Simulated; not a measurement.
# SnH$_{3}$F: single-point calculation

- system: SnH$_{3}$F
- method: RKS B3LYP-D4/def2-TZVPP

The geometry comes from this level: PBE0-D4/def2-TZVP.

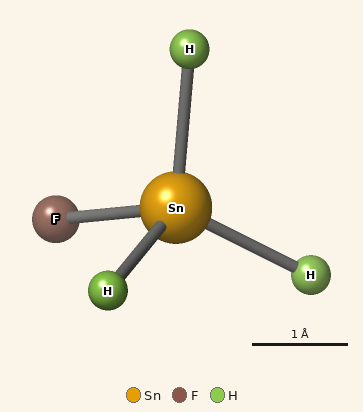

Figure 1. The input geometry (ball-and-stick view, seen at a tilt). Sticks mark near contacts. Bond lengths as drawn: F–Sn 1.93 Å and H–Sn 1.70 Å.

The input:
```yaml
crystal:
  periodic: [false, false, false]
  atoms:
    - {symbol: Sn, position_ang: [-0.938938, 0.408093, -1.193536]}
    - {symbol: F, position_ang: [-1.219864, -0.220915, 0.604624]}
    - {symbol: H, position_ang: [-2.501006, 0.550693, -1.850830]}
    - {symbol: H, position_ang: [-0.133846, 1.894913, -1.010583]}
    - {symbol: H, position_ang: [0.007384, -0.797609, -1.930448]}
basis:
  gaussian: {orbitals: def2-TZVPP}
hamiltonian: {xc: {name: B3LYP}, dispersion: d4}
```

Hardware: 8 threads of Arm Neoverse V1, 23 GiB of memory available, shared host.

Command:
```bash
dft run in.yaml --threads 8 --pin off --events-out ev --progress --plain --max-ram 19148MiB
```

The program's output:
```
Functional definition: B3LYP
  name "B3LYP"
  cite "Stephens, Devlin, Chabalowski & Frisch, J. Phys. Chem. 98, 11623 (1994) doi:10.1021/j100096a001"
  cite "Becke, Phys. Rev. A 38, 3098 (1988) doi:10.1103/PhysRevA.38.3098"
  cite "Lee, Yang & Parr, Phys. Rev. B 37, 785 (1988) doi:10.1103/PhysRevB.37.785"
  cite "Vosko, Wilk & Nusair, Can. J. Phys. 58, 1200 (1980) doi:10.1139/p80-159"
  parameter a0 = 0.2
  parameter ax = 0.72
  parameter ac = 0.81
  exchange = (1 - a0 - ax)*slater_x + ax*b88_x + a0*exact_x
  correlation = (1 - ac)*vwn_rpa_c + ac*lyp_c
765 factors; their error is unknown
mean field evaluation 1: about -8598.1887 eV, gradient 4.2e1 eV
mean field evaluation 2: about -8588.1425 eV, gradient 9.2e1 eV
mean field evaluation 4: about -8600.7675 eV, gradient 2.0e0 eV
mean field evaluation 8: about -8600.8426 eV, gradient 4.4e-2 eV
mean field -8600.84262458 eV, -316.0751365929 hartree, gradient 6.2e-5 eV, S^2 0.000000; 0 other end points of the search recorded, 0 dependent functions left out
reference -8600.84285442 eV, -316.0751450393 hartree; 17, 17 occupied and 106, 106 virtual orbitals, 765 factors
Total energy: -8600.93636690 eV, -316.0785815595 hartree
```

Key numbers:

```csv
quantity,value
outcome,converged
total energy,−8600.9364 eV
mean-field energy,−8600.8429 eV
dispersion energy,−0.0935 eV
SCF solution under orbital rotations,stable
peak memory,0.48 GiB
```

Time and hardware: the B3LYP-D4/def2-TZVPP run behind this (5 atoms in its input) needed 0.45 s (wall time) on 8 threads of Arm Neoverse V1. The machine was shared, so the time is rough. The program was a development build.
